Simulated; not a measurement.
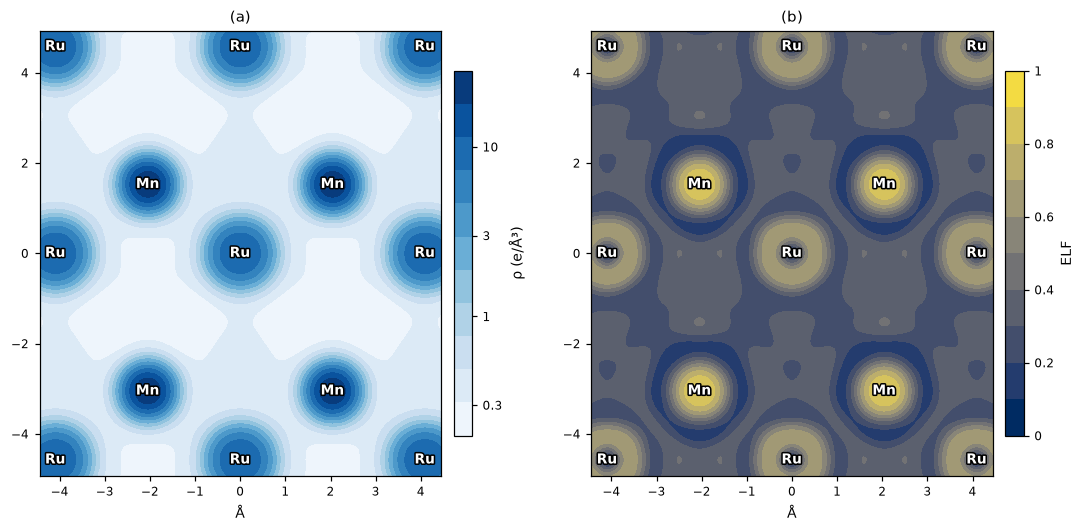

*MnRu. (a) valence charge density (pseudo); (b) electron localisation function on the (110) plane of the conventional cell.*

Space group P-6m2; a structure from a database of computed crystals, not necessarily the ambient phase; computed pressure about −10 GPa in this cell; the program warned that a starting moment wasn't kept; spin-polarised, but the moments vanished.

Theory: Kohn-Sham DFT of a periodic cell, PBEsol, built-in PAW.

Core electrons are frozen (PAW), and the valence fields are smoothed inside the atomic spheres.

> Interpret the plot.

- The plane passes through Ru and Mn nuclei.
- Mn–Ru (2.55 Å): ρ at the midpoint is about 0.42 e/Å³; the ELF is about 0.35 at the midpoint.
- Between the atoms the lowest density in this plane is 0.2 e/Å³.
- The features right at Ru and Mn lie inside the PAW spheres, where the map follows smoothed inner orbitals and isn't to be read closely.

> Does the calculation give a band gap?

It is gapless in this calculation (a metal or semimetal).

The PBEsol single point behind this (2 atoms in its input) took 54 s of wall time on 2 threads of Intel Xeon at 2.5 GHz (Skylake/Cascade Lake), with a peak memory of 0.42 GiB. The host was shared, and the program was a development build.
